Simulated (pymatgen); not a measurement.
# WOF₄ with part of its F replaced by Cl

WOF₄, orthorhombic, space group Pca2₁ (No. 29), a = 16.903 Å, b = 5.512 Å and c = 9.347 Å (computed by DFT). Kinematic patterns for neutrons of 1.1545 Å, with 50 % of the F atoms replaced at random by Cl. Each pattern is scaled to its strongest line.

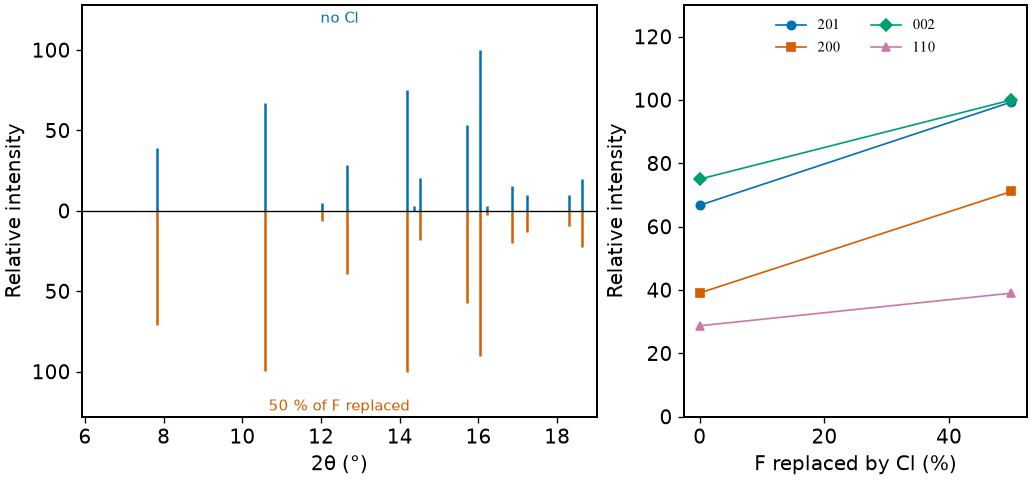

(201) at 10.57° changes most, from 67 % of the strongest line to 99 %. For neutrons F has a scattering length of 5.7 fm and Cl one of 9.6 fm, so the site's average goes to 7.6 fm. The cell was kept fixed, so the lines stay where they are; in a real solid solution the lattice constants would change too and shift them. The run says nothing on whether this crystal structure is the stable one.

Measured cost of the runs behind these results (pymatgen, neutron powder pattern, WOF4): 2 runs, 1.2 to 1.3 s each, on 1 thread of Arm Neoverse V2, shared host.
